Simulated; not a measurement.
**AlGe3H9: a spread of methods and bases**

How do the results and run time of AlGe3H9 respond when the settings are drawn wide?

Program: an electronic-structure code, Gaussian basis. Level of theory: the settings change from run to run. These are calculated values, not measurements.

### Step 1. The relaxed structure

An earlier PBE0-D4 in a triple-zeta def2 set relaxation fixed the geometry.

13 atoms, charge 0, spin multiplicity 1.

Atoms are counted from 1 here; the program's logs count them from 0.

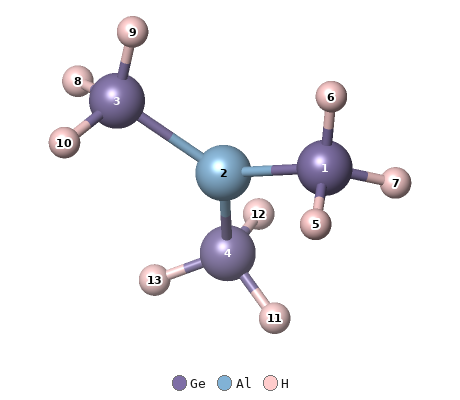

The geometry (germanium purple, aluminium light blue, hydrogen pink); atoms are numbered from 1 in the order of the file.

### Step 2. B97M-V/cc-pVTZ-DK

in.yaml

```yaml
crystal:
  periodic: [false, false, false]
  atoms:
    - {symbol: Ge, position_ang: [-1.213344, 1.971262, -0.893515]}
    - {symbol: Al, position_ang: [-0.014949, 0.002737, 0.024273]}
    - {symbol: Ge, position_ang: [1.796910, 0.298121, 1.692638]}
    - {symbol: Ge, position_ang: [-0.594591, -2.273341, -0.774503]}
    - {symbol: H, position_ang: [-0.497254, 2.463253, -2.170248]}
    - {symbol: H, position_ang: [-1.257291, 3.166526, 0.078086]}
    - {symbol: H, position_ang: [-2.665367, 1.651773, -1.300383]}
    - {symbol: H, position_ang: [1.945227, -0.910716, 2.637395]}
    - {symbol: H, position_ang: [1.618113, 1.552200, 2.570116]}
    - {symbol: H, position_ang: [3.149540, 0.455663, 0.964280]}
    - {symbol: H, position_ang: [-1.150724, -2.286097, -2.211853]}
    - {symbol: H, position_ang: [-1.692595, -2.875634, 0.129088]}
    - {symbol: H, position_ang: [0.596725, -3.250250, -0.730571]}
basis:
  gaussian: {orbitals: cc-pVTZ-DK}
hamiltonian: {xc: {name: B97M-V}}
output: {forces: true}
```

Launch:

```console
> dft run in.yaml --threads 2 --pin off --events-out ev --progress --plain --max-ram 20480MiB --backend cuda --devices 0, --max-vram 18GiB
```

Standard output, shortened:

```text
Functional definition: B97M-V
  name "B97M-V"
  cite "Mardirossian & Head-Gordon, J. Chem. Phys. 142, 074111 (2015) doi:10.1063/1.4907719"
  cite "Becke, J. Chem. Phys. 107, 8554 (1997) doi:10.1063/1.475007"
  cite "Vydrov & Van Voorhis, J. Chem. Phys. 133, 244103 (2010) doi:10.1063/1.3521275"
  # Of w^i u^j: cxij and so on, Table III.
[...]
  gx(w, u) = cx00 + cx01*u + cx02*u^2 + (cx10 + cx11*u)*w
  gss(w, u) = css00 + css02*u^2 + css10*w + (css32*w^3 + css42*w^4)*u^2
  gos(w, u) = cos00 + cos01*u + cos03*u^3 + cos10*w + cos32*w^3*u^2
[...]
      + integral(e_c_pw_mod_opposite_spin*gos(b97_w_opposite, b97_u_opposite)) + vv10(b, c)
1929 factors; their error is unknown
[...]
mean field -178049.50071441 eV, -6543.1984649685 hartree, gradient 1.9e-5 eV, S^2 0.000000; 0 other end points of the search recorded, 0 dependent functions left out
[...]
reference -178049.50080883 eV, -6543.1984684382 hartree; 59, 59 occupied and 230, 230 virtual orbitals, 1929 factors
Total energy: -178049.50080883 eV, -6543.1984684382 hartree
Relativity: scalar
Atom 0 at    -1.213344     1.971262    -0.893515 Å, force    -0.036529     0.049543    -0.014721 eV/Å
Atom 1 at    -0.014949     0.002737     0.024273 Å, force     0.000744    -0.001656    -0.001965 eV/Å
Atom 2 at     1.796910     0.298121     1.692638 Å, force     0.038494     0.007457     0.049586 eV/Å
Atom 3 at    -0.594591    -2.273341    -0.774503 Å, force    -0.006878    -0.053986    -0.027113 eV/Å
Atom 4 at    -0.497254     2.463253    -2.170248 Å, force    -0.073260    -0.017224     0.093962 eV/Å
Atom 5 at    -1.257291     3.166526     0.078086 Å, force    -0.010969    -0.083857    -0.103157 eV/Å
Atom 6 at    -2.665367     1.651773    -1.300383 Å, force     0.117727     0.054356     0.023973 eV/Å
Atom 7 at     1.945227    -0.910716     2.637395 Å, force     0.010881     0.113885    -0.065782 eV/Å
Atom 8 at     1.618113     1.552200     2.570116 Å, force     0.041876    -0.111449    -0.059523 eV/Å
Atom 9 at     3.149540     0.455663     0.964280 Å, force    -0.089877    -0.009598     0.079721 eV/Å
Atom 10 at    -1.150724    -2.286097    -2.211853 Å, force     0.041874    -0.029538     0.121684 eV/Å
Atom 11 at    -1.692595    -2.875634     0.129088 Å, force     0.083387     0.023437    -0.083219 eV/Å
Atom 12 at     0.596725    -3.250250    -0.730571 Å, force    -0.117471     0.058630    -0.013447 eV/Å
Dipole moment:    -0.010789     0.004057     0.015485 e Å
```

Wall time 7.5 s (1 × H100 (card shared with other runs) with 2 threads of AMD EPYC 7R13, shared host); peak host memory 0.96 GiB.

Largest force 0.133 eV/Å, dipole 0.09 D.

### Step 3. B3LYP5/aug-cc-pVDZ

Options: density fitting with def2-universal-jkfit, a grid of angular degree 23.

in.yaml: that of step 2 with these lines changed.

```diff
@@ -17,4 +17,4 @@
 basis:
-  gaussian: {orbitals: cc-pVTZ-DK}
-hamiltonian: {xc: {name: B97M-V}}
+  gaussian: {orbitals: aug-cc-pVDZ, fitting: {mean_field: def2-universal-jkfit}, final_grid: {core_spheres: 8, valence_spheres: 7, degree: 23}}
+hamiltonian: {xc: {name: B3LYP5}}
 output: {forces: true}
```

Launch:

```console
> dft run in.yaml --threads 2 --pin off --events-out ev --progress --plain --max-ram 20480MiB --backend cpu
```

Standard output, shortened:

```text
Functional definition: B3LYP5
  name "B3LYP5"
  cite "Stephens, Devlin, Chabalowski & Frisch, J. Phys. Chem. 98, 11623 (1994) doi:10.1021/j100096a001"
  cite "Becke, Phys. Rev. A 38, 3098 (1988) doi:10.1103/PhysRevA.38.3098"
  cite "Lee, Yang & Parr, Phys. Rev. B 37, 785 (1988) doi:10.1103/PhysRevB.37.785"
  cite "Vosko, Wilk & Nusair, Can. J. Phys. 58, 1200 (1980) doi:10.1139/p80-159"
[...]
1088 factors; integrals over basis functions are off by at most 3.6e-1 eV
[...]
mean field -176287.67589139 eV, -6478.4525969303 hartree, gradient 2.5e-5 eV, S^2 0.000000; 0 other end points of the search recorded, 0 dependent functions left out
[...]
reference -176287.67637756 eV, -6478.4526147966 hartree; 59, 59 occupied and 157, 157 virtual orbitals, 1088 factors
Total energy: -176287.67637756 eV, -6478.4526147966 hartree
[...]
Atom 3 at    -0.594591    -2.273341    -0.774503 Å, force     0.003908    -0.015623    -0.015024 eV/Å
Atom 4 at    -0.497254     2.463253    -2.170248 Å, force     0.045029     0.051620    -0.103991 eV/Å
Atom 5 at    -1.257291     3.166526     0.078086 Å, force    -0.012028     0.102364     0.061972 eV/Å
Atom 6 at    -2.665367     1.651773    -1.300383 Å, force    -0.112996    -0.009713    -0.036941 eV/Å
Atom 7 at     1.945227    -0.910716     2.637395 Å, force     0.024349    -0.085950     0.079047 eV/Å
Atom 8 at     1.618113     1.552200     2.570116 Å, force     0.002515     0.093294     0.076265 eV/Å
Atom 9 at     3.149540     0.455663     0.964280 Å, force     0.116045     0.013420    -0.042642 eV/Å
Atom 10 at    -1.150724    -2.286097    -2.211853 Å, force    -0.045547    -0.017809    -0.109950 eV/Å
Atom 11 at    -1.692595    -2.875634     0.129088 Å, force    -0.087512    -0.062288     0.062665 eV/Å
Atom 12 at     0.596725    -3.250250    -0.730571 Å, force     0.082030    -0.087796    -0.001697 eV/Å
Dipole moment:    -0.009884     0.003789     0.014237 e Å
```

Wall time 7.5 s (2 threads of AMD EPYC 7R13, shared host); peak memory 0.69 GiB.

Largest force 0.125 eV/Å, dipole 0.09 D.

### Step 4. MP2/6-31G

Set apart from the defaults: charge -1, multiplicity 2, restricted open-shell orbitals, density fitting with def2-universal-jkfit.

in.yaml: that of step 3 with these lines changed.

```diff
@@ -17,4 +17,6 @@
 basis:
-  gaussian: {orbitals: aug-cc-pVDZ, fitting: {mean_field: def2-universal-jkfit}, final_grid: {core_spheres: 8, valence_spheres: 7, degree: 23}}
-hamiltonian: {xc: {name: B3LYP5}}
-output: {forces: true}
+  gaussian: {orbitals: 6-31G, fitting: {mean_field: def2-universal-jkfit}}
+total_charge: -1
+magnetization: {spin_polarized: false, initial_magnetization: 1}
+hamiltonian: {xc: {name: HF}}
+correlation: {method: mp2}
```

Launched as before.

Standard output:

```text
Functional definition: HF
  name "HF"
  cite "Fock, Z. Phys. 61, 126 (1930) doi:10.1007/BF01340294"
  parent pbe
  exchange = exact_x
  correlation = 0
1088 factors; integrals over basis functions are off by at most 7.9e-2 eV
mean field evaluation 1: about -176115.4475 eV, gradient 1.6e1 eV
mean field evaluation 2: about -176116.8536 eV, gradient 6.6e0 eV
mean field evaluation 4: about -176116.9877 eV, gradient 2.2e-1 eV
mean field evaluation 8: about -176116.9904 eV, gradient 2.0e-6 eV
mean field -176116.99043230 eV, -6472.1800220035 hartree, gradient 2.0e-6 eV, S^2 0.750000; 0 other end points of the search recorded, 0 dependent functions left out
32 core orbitals not correlated: weight in the atoms' cores, before any rotation towards them, 1.000 or more for the frozen orbitals, at most 0.000 for the correlated occupied ones
reference -176116.99043230 eV, -6472.1800220035 hartree; 28, 27 occupied and 58, 59 virtual orbitals, 1088 factors
second order -18.48551348 eV of doubles, -0.03673088 eV of singles
Total energy: -176135.51267667 eV, -6472.8607019290 hartree
```

It took 6.5 s on 2 threads of AMD EPYC 7R13, shared host.

### Step 5. BHLYP/cc-pVTZ-DK

Options: charge -1, multiplicity 2, atoms shaken by 0.03 Å, D3(BJ) with three-body dispersion.

in.yaml

```yaml
crystal:
  periodic: [false, false, false]
  atoms:
    - {symbol: Ge, position_ang: [-1.197409, 2.011040, -0.895178]}
    - {symbol: Al, position_ang: [-0.013738, -0.032989, -0.036397]}
    - {symbol: Ge, position_ang: [1.823772, 0.240316, 1.679108]}
    - {symbol: Ge, position_ang: [-0.575289, -2.308036, -0.776053]}
    - {symbol: H, position_ang: [-0.506716, 2.496433, -2.158546]}
    - {symbol: H, position_ang: [-1.228270, 3.123080, 0.117485]}
    - {symbol: H, position_ang: [-2.643737, 1.714396, -1.278688]}
    - {symbol: H, position_ang: [1.865289, -0.993586, 2.657886]}
    - {symbol: H, position_ang: [1.647808, 1.556455, 2.534879]}
    - {symbol: H, position_ang: [3.202651, 0.472372, 0.965675]}
    - {symbol: H, position_ang: [-1.164341, -2.290964, -2.233617]}
    - {symbol: H, position_ang: [-1.656370, -2.874680, 0.100940]}
    - {symbol: H, position_ang: [0.580238, -3.248825, -0.690576]}
basis:
  gaussian: {orbitals: cc-pVTZ-DK}
total_charge: -1
magnetization: {spin_polarized: true, initial_magnetization: 1}
hamiltonian: {xc: {name: BHLYP}, dispersion: d3bjatm}
output: {forces: true}
```

Launch:

```console
> dft run in.yaml --threads 2 --pin off --events-out ev --progress --plain --max-ram 20480MiB --backend cuda --devices 0, --max-vram 18GiB
```

Standard output, shortened:

```text
Functional definition: BHLYP
  name "BHLYP"
  cite "Becke, J. Chem. Phys. 98, 1372 (1993) doi:10.1063/1.464304"
  cite "Becke, Phys. Rev. A 38, 3098 (1988) doi:10.1103/PhysRevA.38.3098"
  cite "Lee, Yang & Parr, Phys. Rev. B 37, 785 (1988) doi:10.1103/PhysRevB.37.785"
[...]
2193 factors; their error is unknown
[...]
mean field -178088.80165415 eV, -6544.6427478648 hartree, gradient 3.6e-5 eV, S^2 0.756677; 0 other end points of the search recorded, 0 dependent functions left out
[...]
reference -178088.80191753 eV, -6544.6427575435 hartree; 60, 59 occupied and 229, 230 virtual orbitals, 2193 factors
Total energy: -178089.28718433 eV, -6544.6605907696 hartree
Relativity: scalar
Atom 0 at    -1.197409     2.011040    -0.895178 Å, force     0.539395    -1.462588     0.259463 eV/Å
Atom 1 at    -0.013738    -0.032989    -0.036397 Å, force     0.176981     0.383530     0.304518 eV/Å
[...]
Atom 3 at    -0.575289    -2.308036    -0.776053 Å, force    -0.339537     1.461641    -0.501291 eV/Å
Atom 4 at    -0.506716     2.496433    -2.158546 Å, force    -0.071623     0.481368    -0.306866 eV/Å
Atom 5 at    -1.228270     3.123080     0.117485 Å, force    -0.050170     0.582054     0.180873 eV/Å
Atom 6 at    -2.643737     1.714396    -1.278688 Å, force    -0.247591     0.163132    -0.142820 eV/Å
Atom 7 at     1.865289    -0.993586     2.657886 Å, force     0.386031     0.552993    -0.226271 eV/Å
Atom 8 at     1.647808     1.556455     2.534879 Å, force     0.177507    -0.577521    -0.102889 eV/Å
Atom 9 at     3.202651     0.472372     0.965675 Å, force    -0.097122    -0.270893     0.562235 eV/Å
Atom 10 at    -1.164341    -2.290964    -2.233617 Å, force     0.221475    -0.321037     0.432567 eV/Å
Atom 11 at    -1.656370    -2.874680     0.100940 Å, force    -0.511774    -0.592982     0.199426 eV/Å
Atom 12 at     0.580238    -3.248825    -0.690576 Å, force     0.479692    -0.676340    -0.138848 eV/Å
Dipole moment:    -0.027760    -0.036383    -0.032844 e Å
```

Run time: 9 s. Hardware: 1 × H100 (card shared with other runs) with 2 threads of AMD EPYC 7R13, shared host; peak host memory 1.2 GiB.

Largest force 1.582 eV/Å, ⟨S²⟩ 0.757.

[end of part 1 of 2]
